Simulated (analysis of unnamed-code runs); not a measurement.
# Polaron hop: hole on O in PbO

In PbO (Pbcm) one electron was removed, and the hole traps itself on an O atom with the lattice distorted round it. The picture follows the energy (PBEsol+U, 64 atoms) while all atoms move in a straight line from the structure with the hole on one atom to that with it on another, 3.1 Å away, keeping the lowest state found at each point.

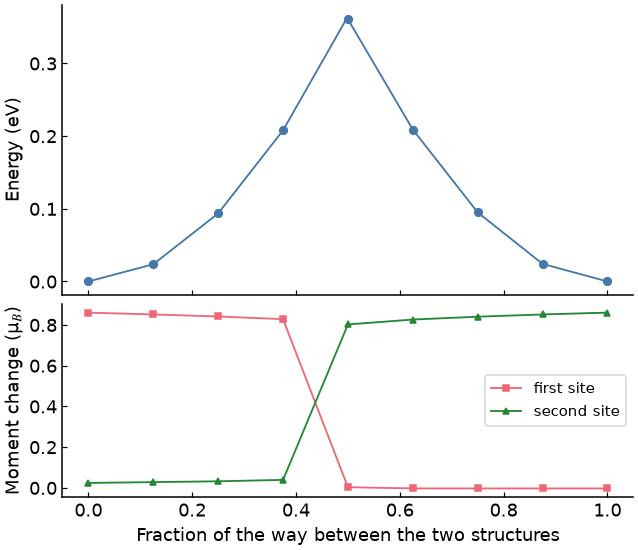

The energy rises to about 0.36 eV, where the state with the hole on the first atom crosses that with it on the second, 0.50 of the way along, and both ends are alike. At the start the hole sits on the first O atom, whose moment differs from that in the host by 0.86 μB; at the end it sits on the second. The straight line between the structures isn't the lowest path, and only a few of its points were run, so this is a rough figure for the barrier. Both the trapping and the barrier depend on the U that was chosen.

Unless a measurement is named, the values are calculated.

Wall times in the study that this comes from, which may hold more runs than are used here (PbO, 64 atoms, k-mesh 1×1×1, cutoff 420 eV), all on 8 threads of Arm Neoverse V2, shared host:

| run | level | charge | runs | wall time |
| --- | --- | --- | --- | --- |
| relaxation of atoms | PBEsol+U | 0 | 1 | 84 s |
| relaxation of atoms | PBEsol+U, spin-polarised | +1 | 2 | 4.1 to 4.2 min each |
| SCF, from a saved state | PBEsol+U, spin-polarised | +1 | 10 | 33 s to 3.2 min each |
| SCF | PBEsol+U, spin-polarised | +1 | 1 | 4.3 min |

Each time is that of one step. Some steps read the files of earlier runs, which need not all be listed here.
